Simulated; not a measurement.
# Ta on the Zn site in ZnS: how the atoms around it move

Ta on the Zn site in ZnS, a crystal with space group F4̄3m: charge state +2, in a supercell of 54 atoms whose total spin moment was set to 1 μB. The atoms were relaxed with r²SCAN.

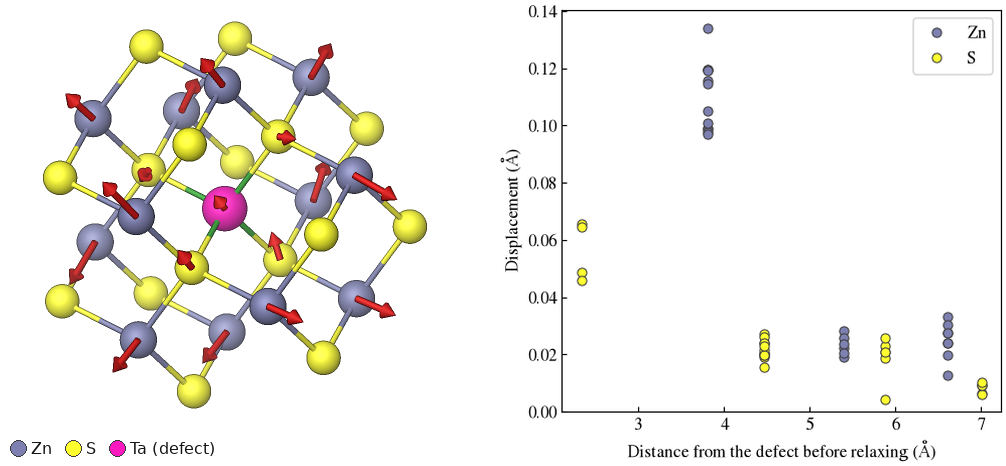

Left: the surroundings of the defect before relaxing, with arrows 11 times as long as the displacements. Right: how far each other atom moves.

The nearest neighbours of the Ta atom are four S. Their distance from it stays at 2.34 Å. Most of their motion is sideways. The largest displacement of another atom is 0.13 Å; beyond 5.7 Å, half the shortest distance between a defect and its periodic image, no atom moves by more than 0.04 Å.

The run (relaxation of atoms, r2SCAN, spin-polarised, TaZn26S27, 54 atoms, charge +2, k-mesh 1×1×1, cutoff 500 eV) took 11 min on 8 threads of Intel Xeon Platinum 8259CL at 2.50GHz (Skylake/Cascade Lake), shared host.
